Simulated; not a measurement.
# Rb (Im-3m, 1 atom in the cell): heat capacity C_V against temperature, fitted and tested on a withheld row

The database entry behind the starting cell lists a temperature near 78 K, so it need not match the best structure at ambient conditions.

System: Rb (Im-3m, 1 atom in the cell), 1 Rb in the cell. Cell as run: a = 4.823, b = 4.823, c = 4.823 Å, angles 109.5, 109.5, 109.5°, 1 atoms. From the study “Rb (Im-3m, 1 atom in the cell): from the cell to its phonons”.

Method: DFT PBEsol, scalar-relativistic, plane waves, PAW. Settings shared by all rows: cutoff 420 eV, 12×12×12 k-mesh, 4×4×4 q-mesh, Methfessel-Paxton occupations, smearing width 0.15 eV. These are harmonic frequencies at zero temperature: anharmonic shifts, linewidths and thermal expansion are left out.

Harmonic thermodynamic functions per atom, from the density of states. Interpolated from a 4×4×4 q mesh.

The table, with one value held back:

```csv
temperature (K),heat capacity C_V (J/mol-atom/K)
0,0.00
50,23.10
100,?
200,24.82
300,24.88
400,24.91
500,24.92
600,24.92
700,24.93
800,24.93
900,24.93
1000,24.93
```

**Question.** What heat capacity C_V should the row at temperature = 100 K hold? Fit a suitable law to the other rows.

**Law.** At high temperature the harmonic heat capacity approaches 3R as C_V = 3R (1 − Θ²/20T² + b/T⁴), a parabola in 1/T², with Θ the second-moment Debye temperature. Only rows above 0.85 × 3R are used. In symbols, C_V = c0 + c1 w + c2 w², w = 10⁴/T², with heat capacity C_V in J/mol-atom/K.

**Fit.** Least squares on 10 rows gives c0 = 24.9365, c1 = -0.47071 and c2 = 0.002896.

```csv
temperature (K),w,computed,fit,computed − fit
50,4,23.10,23.100,0.000
200,0.25,24.82,24.819,0.001
300,0.11111,24.88,24.884,-0.004
400,0.0625,24.91,24.907,0.003
500,0.04,24.92,24.918,0.002
600,0.027778,24.92,24.923,-0.003
700,0.020408,24.93,24.927,0.003
800,0.015625,24.93,24.929,0.001
900,0.012346,24.93,24.931,-0.001
1000,0.01,24.93,24.932,-0.002
```

The intercept, 24.94, stands against 3R = 24.94 J/(mol K). From the linear term, Θ = √(−20 × 10⁴ c1 / c0) = 61.4 K.

**Prediction.** At temperature = 100 K, w = 1, so the law predicts 24.469 J/mol-atom/K. The computed value is 24.46 J/mol-atom/K, 0.009 below the prediction (under 0.1 % of it). The row lies between fitted rows, so this is an interpolation. The miss is 3.6 times the rms residual of the fit, 0.002.

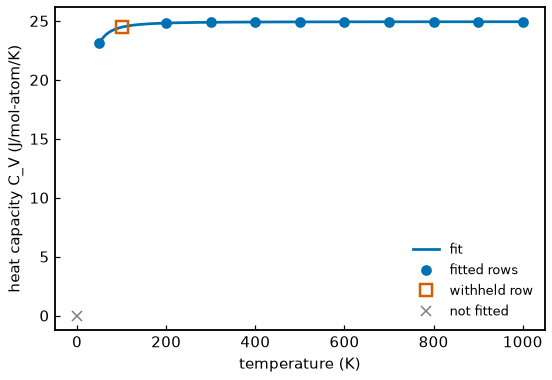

The rows, the fitted law and the withheld row.

Measured cost: 89 s on 4 threads of Arm Neoverse V2, shared host (DFPT phonons, PBEsol, Rb, 1 atom, k-mesh 12×12×12, cutoff 420 eV, q-mesh 4×4×4).

[Logs are printed without paths, hosts, clocks, repeated set-up lines and the standing remarks that a program may print on its own settings, such as how far it seeks lower states.]

[Hosts, paths, dates, database ids (printed as entryN), source tags and the programs' standing remarks are cut or masked in the printed files.]
